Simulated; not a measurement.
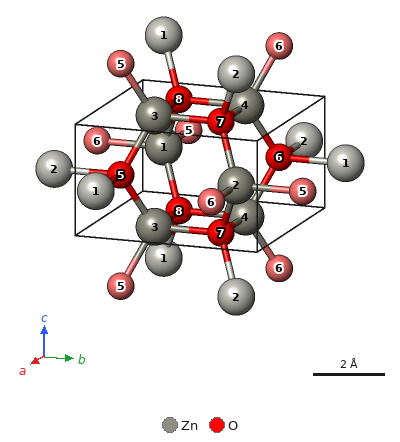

Figure 1. The structure as given in the input (ball-and-stick view of the cell of the calculation, seen slightly off an axis; neighbours outside the cell are drawn fainter; atoms are numbered from 1 in the order of the input).

Single-point calculation of ZnO

The run: single-point calculation of ZnO (P4₂/mnm, 8 atoms in the cell). Method and program: DFT PBEsol, scalar-relativistic, plane waves, PAW, PAW set soft_1, no spin polarisation.

The structure derives from a Materials Project entry. Figures and captions count atoms from 1; the log counts them from 0 in places.

Input file
```yaml
crystal:
  lattice:
    - [5.51757007, 0.0, 0.0]
    - [0.0, 5.51757007, 0.0]
    - [0.0, 0.0, 3.25877877]
  atoms:
    - { symbol: Zn, position: [0.18197284, 0.18197284, 0.5] }
    - { symbol: Zn, position: [0.81802716, 0.81802716, 0.5] }
    - { symbol: Zn, position: [0.68197284, 0.31802716, 0.0] }
    - { symbol: Zn, position: [0.31802716, 0.68197284, 0.0] }
    - { symbol: O, position: [0.81724723, 0.18275277, 0.5] }
    - { symbol: O, position: [0.18275277, 0.81724723, 0.5] }
    - { symbol: O, position: [0.68275277, 0.68275277, 0.0] }
    - { symbol: O, position: [0.31724723, 0.31724723, 0.0] }
basis:
  ecutwfc: 420
kpoints:
  mp_grid: { grid: [4, 4, 6] }
hamiltonian:
  xc: pbesol
  pseudopotentials: { kind: paw, paw: { folder: soft_1 } }
scf:
  occupations: { method: gaussian, width: 0.1 }
output:
  forces: true
  stress: true
  eigenvalues: true
```

Hardware: 4 threads of Arm Neoverse N1, 98 GiB of memory available, shared host.

Launched with:
```bash
dft run input.yaml --threads 4 --pin off --max-ram 8192MiB --backend cpu --events-out ev --progress --plain --runs-dir out
```

Log
```
Warning: [file] the record states the generating functional pbe (its physics header spells it `PBE`), which answers neither for hamiltonian.xc's functional nor for the pbesol family's — results may be inconsistent (PPs are generated against a specific XC)
Warning: [file] the record states the generating functional pbe (its physics header spells it `PBE`), which answers neither for hamiltonian.xc's functional nor for the pbesol family's — results may be inconsistent (PPs are generated against a specific XC)
Engine: dft, aarch64-unknown-linux-gnu
Pseudopotentials: kind: paw
Pseudopotential: Zn, paw, valence charge 12, recommended cutoff 420 eV (normal), [file]
Pseudopotential: O, paw, valence charge 6, recommended cutoff 420 eV (normal), [file]
Functional definition: PBEsol
  exchange = pbesol_x
  correlation = pbesol_c
Crystal: 8 atoms, lattice volume = 99.209 Å³
Basis set: ecut = 420 eV, 1967 PW (Γ), exchange–correlation on 80×80×48 points (8 copies of the dense FFT grid, shifted against one another)
Bands: 44, of which v1, the nominal top of the filled ones, is band 36 counted from 1 (35 counted from 0)
Symmetry: 16 space group operations
Space group: P42/mnm (ITA 136), of the structure as read, at distance tolerance 4.6e-5 Å
k-points: 24 of 96
Non-local potential: Zn, projectors of the file, l = 0: 2, l = 1: 2, l = 2: 3, l = 3: 1
Non-local potential: O, projectors of the file, l = 0: 2, l = 1: 2, l = 2: 1
PAW form: soft (Blöchl's): semilocal exchange-correlation on the pseudo side does not see the compensation charge
PAW frozen core: Zn, regenerated for the run's functional, and the local potential with it (the file was generated under x = pbe(κ = 0.804, μ = 0.2195149727645171), c = pbe(β = 0.06672455060314922))
PAW frozen core: O, regenerated for the run's functional, and the local potential with it (the file was generated under x = pbe(κ = 0.804, μ = 0.2195149727645171), c = pbe(β = 0.06672455060314922))
PAW one-centre angular grid: Zn, 590 points (default); XC on 64 Gauss nodes
PAW one-centre angular grid: O, 110 points (default); XC on 64 Gauss nodes
Initial density: superposition of atomic densities (chi_scale 0.1, normalization cell, long waves kept (reshape's long-wave potential 0.00 eV rms))
Initial wavefunctions: pseudopotential atomic-orbital guess
Functional: x = pbesol(κ = 0.804, μ = 0.12345679012345678), c = pbesol(β = 0.046)
SCF iter   1: F=—  HF=-15370.137633 eV  |F-HF|=—  |Δ(HF+E_count)|=         —  Δρ=1.07e-1  dr2=6.10e0  ethr=3.10e-3  ⟨swp⟩=6.2  Hψ=4822  notcnv=0  defer=4
preconditioner: auto → Resta (q_TF=auto, 2.586 Å⁻¹)  ε∞=6.3  [insulator: Δε(μ)=1.175 eV  Ē_g=13.704 eV  σ=0.100 eV  W_gap=1.00  n_scr=38 (ndim 8)  ℏωp=31.6 eV  f_vac=0.004  D(μ)=0.00/eV (n_scr^D=0)  ε∞_Penn≈6.3]
SCF iter   2: F=—  HF=-15368.467204 eV  |F-HF|=—  |Δ(HF+E_count)|=    1.67e0  Δρ=2.23e-2  dr2=3.78e-1  ethr=3.10e-3  ⟨swp⟩=2.7  Hψ=2216  notcnv=0  defer=68
SCF iter   3: F=—  HF=-15368.271420 eV  |F-HF|=—  |Δ(HF+E_count)|=   1.96e-1  Δρ=1.65e-2  dr2=2.51e-1  ethr=5.25e-4  ⟨swp⟩=2.0  Hψ=2139  notcnv=0  defer=68
SCF iter   4: F=—  HF=-15368.257655 eV  |F-HF|=—  |Δ(HF+E_count)|=   1.38e-2  Δρ=7.01e-3  dr2=3.62e-2  ethr=3.48e-4  ⟨swp⟩=2.0  Hψ=1876  notcnv=0  defer=68
SCF iter   5: F=—  HF=-15368.272573 eV  |F-HF|=—  |Δ(HF+E_count)|=   1.49e-2  Δρ=1.74e-3  dr2=4.56e-3  ethr=5.02e-5  ⟨swp⟩=2.9  Hψ=2194  notcnv=0  defer=47
automatic band count: iteration 5 solves 43 bands in place of 44: the levels show a gap, and the empty bands left out lie too high to hold charge; the band table lists the bands solved (type scf.n_extra_bands for more)
SCF iter   6: F=—  HF=-15368.272977 eV  |F-HF|=—  |Δ(HF+E_count)|=   4.04e-4  Δρ=7.67e-4  dr2=4.46e-4  ethr=6.33e-6  ⟨swp⟩=2.0  Hψ=1702  notcnv=0  defer=30
automatic band count: iteration 6 solves 42 bands in place of 43: the levels show a gap, and the empty bands left out lie too high to hold charge; the band table lists the bands solved (type scf.n_extra_bands for more)
SCF iter   7: F=—  HF=-15368.273291 eV  |F-HF|=—  |Δ(HF+E_count)|=   3.14e-4  Δρ=1.79e-4  dr2=1.66e-5  ethr=6.20e-7  ⟨swp⟩=2.0  Hψ=1674  notcnv=0  defer=30
SCF iter   8: F=—  HF=-15368.273283 eV  |F-HF|=—  |Δ(HF+E_count)|=   7.55e-6  Δρ=2.56e-5  dr2=1.02e-6  ethr=2.30e-8  ⟨swp⟩=2.0  Hψ=1722  notcnv=0  defer=30
SCF iter   9: F=-15368.273284 eV  HF=-15368.273284 eV  |F-HF|=2.39e-8  |Δ(HF+E_count)|=   8.23e-7  Δρ=5.53e-6  dr2=6.50e-8  ethr=1.39e-10  ⟨swp⟩=8.7  Hψ=5361  notcnv=0
SCF 1 converged in 9 iterations: F = -15368.273284 eV  dr2 = 6.50e-8
  greatest PAW one-centre occupation: 0.987 electrons in one spin orbital (limit 2), on the Zn atom at site 1 (counted from 0), in its partial waves of l = 2
SCF converged after 9 iterations
Free energy (F): -15368.273284 eV
Harris-Foulkes:  -15368.273284 eV  (|F-HF|=2.39e-8)
Internal energy: -15368.273284 eV  (E = F + TS)
E sigma→0 (E₀):  -15368.273284 eV
Fermi energy:    6.931076 eV
--- Per-component energies (eV) ---
  E_band       = 79.988340
  E_kinetic    = 1258.127770
  E_local      = -9195.354641  (includes V_loc(G=0)·N_el)
  E_nonlocal   = 3515.476808
  E_hartree    = 3465.437966
  E_xc         = -590.002491
  E_vxc        = -563.431345  (∫ρ·V_xc dr)
  E_paw        = -8076.931688  (= ΣΔE_a)
  E_vpaw       = -1865.710710  (= ΣTr[D̂ρ^β])
  E_aug_tail   = 0.002049  (compensation charges beyond the density's cutoff)
  E_ewald      = -5748.359631
  E_core_change = 3.330575  (= ΣΔE_core)
  E_smearing   = -0.000000  (= −TS)
  E_closure    = 0.000000  (closes the sum)
  Σ components = -15368.273284   (vs F -15368.273284, Δ=0.00e0)
--- Forces (eV/Å), atoms counted from 1 ---
  atom   1  Zn    -0.00171802    -0.00171802     0.00000000
  atom   2  Zn     0.00171802     0.00171802     0.00000000
  atom   3  Zn    -0.00171802     0.00171802     0.00000000
  atom   4  Zn     0.00171802    -0.00171802     0.00000000
  atom   5  O      0.01792385    -0.01792385     0.00000000
  atom   6  O     -0.01792385     0.01792385     0.00000000
  atom   7  O     -0.01792385    -0.01792385     0.00000000
  atom   8  O      0.01792385     0.01792385     0.00000000
  max |Σ_I F_I| component: 1.39e-17 eV/Å
--- Stress (GPa, compression-positive) ---
       -0.749413       0.000000       0.000000
        0.000000      -0.749413       0.000000
        0.000000       0.000000      -1.168459
  P = ⅓ Tr σ = -0.8891 GPa (-8.891 kbar)
--- Band table (eV; the first three rows and the last of 24) ---
  k-point 0: bands = ["-11.4889", "-10.7405", "-10.7405", "-10.6382", "0.1845", "0.4363", "0.5654", "0.8429", "0.8429", "1.0101", "1.0101", "1.1216", "1.4628", "1.5925", "1.5925", "1.7724", "1.7934", "1.8370", "1.9483", "2.1485", "2.1485", "2.2117", "2.3065", "2.3650", "2.3650", "2.9433", "3.1290", "3.1290", "4.1875", "5.3889", "5.6950", "5.6950", "6.0962", "6.3973", "6.3973", "6.5786", "7.2836", "11.7650", "11.7650", "13.3469", "13.8256", "15.0158"]
  k-point 1: bands = ["-11.3764", "-10.6847", "-10.6847", "-10.6348", "0.4162", "0.4523", "0.5958", "0.9348", "0.9348", "1.0118", "1.0118", "1.1558", "1.5251", "1.5673", "1.6286", "1.6286", "1.8172", "1.8266", "1.9052", "2.0512", "2.1406", "2.1406", "2.3631", "2.3631", "2.9091", "2.9114", "3.1771", "3.1771", "3.4967", "5.0377", "5.1545", "5.1545", "5.6139", "5.9661", "6.2149", "6.2149", "8.5382", "12.5006", "12.5006", "13.8688", "14.1964", "14.7606"]
  k-point 2: bands = ["-11.1030", "-10.6689", "-10.5703", "-10.5703", "0.3222", "0.8897", "0.8897", "0.8929", "0.9064", "1.2205", "1.2497", "1.2497", "1.3453", "1.5949", "1.8415", "1.8524", "1.8524", "1.9298", "1.9310", "1.9587", "2.1315", "2.1315", "2.2886", "2.2886", "2.3744", "3.0267", "3.0267", "3.0445", "3.8120", "4.0163", "4.5764", "4.5764", "4.6176", "5.5314", "5.7157", "5.7157", "10.3436", "13.9126", "13.9126", "14.0499", "14.0746", "14.3387"]
  k-point 23: bands = ["-10.7844", "-10.7844", "-10.5327", "-10.5327", "0.3699", "0.3699", "0.5162", "0.5162", "1.1252", "1.1252", "1.2226", "1.2226", "1.2958", "1.2958", "1.3544", "1.3544", "2.1605", "2.1605", "2.1784", "2.1784", "2.2559", "2.2559", "2.3823", "2.3823", "2.6463", "2.6463", "3.0078", "3.0078", "4.4413", "4.4413", "5.1562", "5.1562", "5.2130", "5.2130", "5.2428", "5.2428", "11.9811", "11.9811", "12.4337", "12.4337", "14.4213", "14.4213"]
```

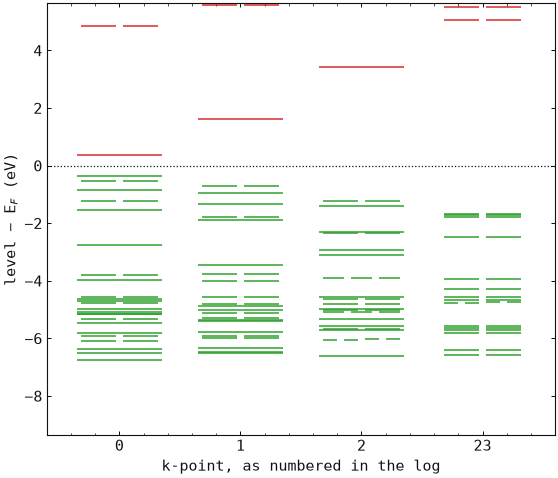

Figure 2. Kohn–Sham levels near the Fermi level (dotted) at the few k-points that the log prints; levels within 0.02 eV of each other stand side by side. Among these points the highest filled and lowest empty levels are 0.71 eV apart, which is the gap on the mesh.

Summary

- outcome: converged
- space group (tolerance 0.01 Å): P4₂/mnm (136)
- electrons treated: 72
- free energy: −15368.2733 eV
- Fermi energy: 6.931 eV
- gap on the k-point mesh: 0.71 eV
- pressure: −0.89 GPa
- largest force (length of the vector): 0.025 eV/Å
- wall time: 4.1 s (CPU time 15 s)
- peak memory: 0.45 GiB

Remarks

The program warns: the PAW datasets were made with another functional.
